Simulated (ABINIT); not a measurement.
# Beyond one shot: GaAs (F-43m), part 2 of 2

Wanted: G0W0 and self-consistent gaps of GaAs (F-43m), with the cost of the cycles.

ABINIT 10.8.3; PBE and many-body steps on it, plane waves. Known limits of the many-body steps: not at the basis limit; mesh may overstate the screening; screening runs away on this mesh; no spin-orbit coupling; coarse k mesh.

So far. Step 14 (Self-consistent COHSEX, cycle 4): Against the cycle before, the gap moves by −0.011 eV.

## (15) Screening, 4×4×4 mesh, 95 bands, screening to 136.1 eV

This step: RPA screening on PBE, plane waves, norm-conserving pseudopotentials.

run.abi

```
acell 3*1.0 Angstrom
rprim 
  0.000000000000 2.826850000000 2.826850000000
  2.826850000000 0.000000000000 2.826850000000
  2.826850000000 2.826850000000 -0.000000000000
ntypat 2
znucl 31 33
natom 2
typat 1 2
xred 
  0.000000000000 0.000000000000 0.000000000000
  0.250000000000 0.250000000000 0.250000000000
pp_dirpath "pseudos"
pseudos "Ga.upf, As.upf"
ecut 45
ngkpt 4 4 4
nshiftk 1
shiftk 0 0 0
kptopt 1
chksymbreak 0
istwfk *1
occopt 1
irdwfk 1
optdriver 3
nband 95
ecuteps 5
inclvkb 2
awtr 1
symchi 1
gwcalctyp 27
nfreqre 1
nfreqim 0
mbpt_sciss 1.227 eV
nqptdm 1
qptdm 
  0 0 0
indata_prefix "in"
outdata_prefix "out"
tmpdata_prefix "tmp"
```

Launch:

```sh
> OMP_NUM_THREADS=1 mpirun -n 4 abinit run.abi > log
```

It took 7.2 s on 4 MPI ranks of Intel Xeon Platinum 8488C (Sapphire Rapids), shared host; peak memory 0.99 GiB; 28 s of CPU time.

This step gave:

- ε∞ with local fields, on this mesh, along the program's q direction: 52.19
- the same without local fields: 54.13
- plasma frequency: 36.65 eV
- plane waves in the screening matrix: 169

This screening uses the functional's bands under a rigid shift, the mean opening of the cycle before.

## (16) Screening, 4×4×4 mesh, 95 bands, screening to 136.1 eV

This step: RPA screening on PBE from quasiparticle energies and orbitals, plane waves, norm-conserving pseudopotentials.

run.abi, as its differences from that of step 15:

```diff
@@ -32,6 +32,12 @@
 nfreqim 0
-mbpt_sciss 1.227 eV
-nqptdm 1
+irdqps 1
+nqptdm 7
 qptdm 
-  0 0 0
+  0.2500000000 0.0000000000 0.0000000000
+  0.5000000000 0.0000000000 0.0000000000
+  0.2500000000 0.2500000000 0.0000000000
+  0.5000000000 0.2500000000 0.0000000000
+  -0.2500000000 0.2500000000 0.0000000000
+  0.5000000000 0.5000000000 0.0000000000
+  -0.2500000000 0.5000000000 0.2500000000
 indata_prefix "in"
```

mrgscr.stdin

```
2
merged
q0_SCR
out_SCR
1
```

Launch:

```sh
> OMP_NUM_THREADS=1 mpirun -n 4 abinit run.abi > log; mrgscr < mrgscr.stdin
```

Wall time 32 s (4 MPI ranks); peak memory 1.1 GiB.

Numbers from this step:

```
plasma frequency                    : 36.65 eV
plane waves in the screening matrix : 169
```

This screening reads the quasiparticle levels of the cycle before.

## (17) Self-consistent COHSEX, cycle 5

This step: self-consistent COHSEX on PBE, plane waves, norm-conserving pseudopotentials.

run.abi, as its differences from that of step 16:

```diff
@@ -23,14 +23,10 @@
 irdwfk 1
-optdriver 3
+optdriver 4
 nband 95
-ecuteps 5
-inclvkb 2
-awtr 1
-symchi 1
 gwcalctyp 27
-nfreqre 1
-nfreqim 0
-irdqps 1
-nqptdm 7
-qptdm 
+ecutsigx 45
+symsigma 0
+nkptgw 8
+kptgw 
+  0.0000000000 0.0000000000 0.0000000000
   0.2500000000 0.0000000000 0.0000000000
@@ -42,2 +38,15 @@
   -0.2500000000 0.5000000000 0.2500000000
+bdgw 
+  20 32
+  20 32
+  20 32
+  20 32
+  20 32
+  20 32
+  20 32
+  20 32
+ecuteps 5
+irdscr 1
+irdqps 1
+rhoqpmix 0.3
 indata_prefix "in"
```

Launch:

```sh
> OMP_NUM_THREADS=1 mpirun -n 4 abinit run.abi > log
```

It took 74 s on 4 MPI ranks; peak memory 1.4 GiB; 4.9 min of CPU time.

Numbers from this step:

| Item | Value |
| --- | --- |
| quasiparticle gap on the mesh | 1.606 eV |
| gap of the density functional on the mesh | 0.5078 eV |
| k of the valence top | 0, 0, 0 |
| k of the conduction bottom | 0, 0, 0 |
| least direct quasiparticle gap on the computed points | 1.606 eV |

Against the cycle before, the gap moves by −0.012 eV.

## (18) Side by side

Times are wall times on 4 MPI ranks of Intel Xeon Platinum 8488C (Sapphire Rapids), shared host, good to a factor of about two. A run's time includes the screening step that it read.

```tsv
run	mesh	bands	screening cutoff (eV)	DFT gap (eV)	gap on the mesh (eV)	direct (eV)	ε∞ used	time
G0W0	4×4×4	95	136.1	0.508	1.150	1.150	140.44	43 s
self-consistent COHSEX, cycle 1	4×4×4	95	136.1	0.508	1.418	1.418	140.44	2 min
self-consistent COHSEX, cycle 2	4×4×4	95	136.1	0.508	1.604	1.604	57.90	2 min
self-consistent COHSEX, cycle 3	4×4×4	95	136.1	0.508	1.629	1.629	52.65	2 min
self-consistent COHSEX, cycle 4	4×4×4	95	136.1	0.508	1.618	1.618	52.00	1.9 min
self-consistent COHSEX, cycle 5	4×4×4	95	136.1	0.508	1.606	1.606	52.19	1.9 min
```

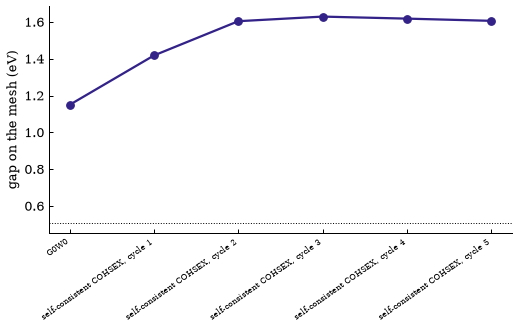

The gap through the cycles; the dotted line is the starting gap.

## (19) Summary of results

| Quantity | Value |
| --- | --- |
| G0W0 | 1.150 eV |
| self-consistent COHSEX, cycle 1 | 1.418 eV |
| self-consistent COHSEX, cycle 2 | 1.604 eV |
| self-consistent COHSEX, cycle 3 | 1.629 eV |
| self-consistent COHSEX, cycle 4 | 1.618 eV |
| self-consistent COHSEX, cycle 5 | 1.606 eV |
| known limits | not at the basis limit; mesh may overstate the screening; screening runs away on this mesh; no spin-orbit coupling; coarse k mesh |

What this shows: Only the bands that the input lists are updated; the others, empty or deep, keep the functional's energies or take a rigid shift. Self-consistent COHSEX ends at 1.61 eV, +0.46 eV from G0W0, after 5 cycles that took 9.2 min beside the first screening; the last moved the gap by 0.012 eV. Against experiment, by self-consistent COHSEX, cycle 5: the direct gap of 1.61 eV lies +0.10 eV from the measured 1.51 eV (exciton, 77 K, 2020); the direct gap of 1.61 eV lies +0.19 eV from the measured 1.412 ± 0.01 eV (direct, 300 K, 2008); the direct gap of 1.61 eV lies +0.19 eV from the measured 1.42 eV (exciton, 300 K, 2014); the direct gap of 1.61 eV lies +0.19 eV from the measured 1.418 ± 0.005 eV (direct, 300 K, 2008). An exciton line or allowed optical edge lies below the quasiparticle gap by the binding energy; a forbidden edge can push the onset above it. These are gaps on the mesh, at modest bands and cutoff. The calculation has static nuclei and no excitons; a measured gap holds zero-point and thermal motion, which mostly lowers it. Bands and cutoff are finite, so the gap is not at the basis limit. The miss can reach some tenths of an eV and take either sign; the mesh is an error of its own. The 4×4×4 mesh is coarse for this cell, which bears on the long-range parts of exchange and screening. For the PBE start: The RPA ε∞ on this mesh reaches over 25; with a narrow direct gap a coarse mesh can overstate it, and the correction is then too small. For the PBE start: On this mesh the RPA ε∞ passes 90, more than nearly any semiconductor shows; a coarse mesh does this where one point with a narrow direct gap carries much weight. The screening is then too strong, and the G0W0 gap should not be taken as the material's. In the updated screening the q = 0 part is built from Kohn-Sham bands under a rigid shift, the other q from the quasiparticle levels. The many-body steps are scalar-relativistic: spin-orbit coupling is not in them.

[Paths, hosts, dates, memory and timing lines, banners, echoed tables and standing remarks are left out of the program output.]

[Logs are printed without paths, hosts, clocks, repeated set-up lines and the standing remarks that a program may print on its own settings, such as how far it seeks lower states.]

[Runs of the session that timed out or met a known fault of the program may be left out.]

[Hosts, paths, dates, database ids (printed as entryN), source tags and the programs' standing remarks are cut or masked in the printed files.]

[G0W0 gaps are taken among the corrected bands and points alone; a level outside them can change the order at an edge.]

[Where the unnamed code stands beside ABINIT at settings called matched, ABINIT's density can come from a denser mesh and the files from another edition; pairs whose starting gaps differed by over 0.03 eV were left out, so agreement reads better than it is.]
